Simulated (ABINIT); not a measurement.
# Bands of KMgF₃ along high-symmetry lines

KMgF₃ in the cubic space group Pm3̄m, with a = 3.986 Å. The plot shows bands computed with PBE in ABINIT (a plane-wave cutoff of 1034 eV). Dots are the computed points. Zero is the top of the valence band.

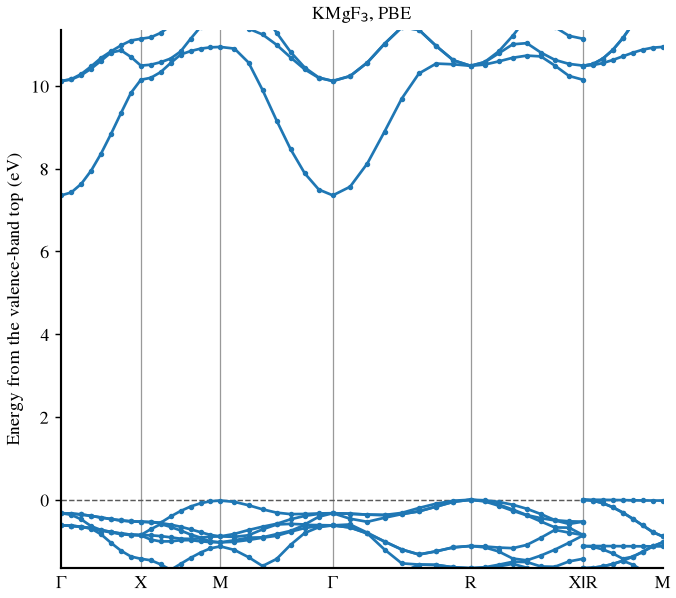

## Exercises

1. Where on the path does the valence band peak?
2. Where is the bottom of the conduction band?
3. Is the gap on this path direct, and how large is it?

## Answers

1. At R.
2. At Γ.
3. Indirect, 7.35 eV; the smallest vertical gap is 7.68 eV.

PBE as a rule gives too small a gap, so the measured one is probably larger.

Measured cost of this study's runs, whether or not they are used above (ABINIT, PBE, KMgF3, 5 atoms, cutoff 38 Ha), all on 1 thread of Arm Neoverse N1, shared host:

| run | k-mesh | wall time |
| --- | --- | --- |
| SCF | 6×6×6 | 3.4 min |
| bands | – | 4.3 min |

Each time is that of one step. Some steps read the files of earlier runs, which need not all be listed here.
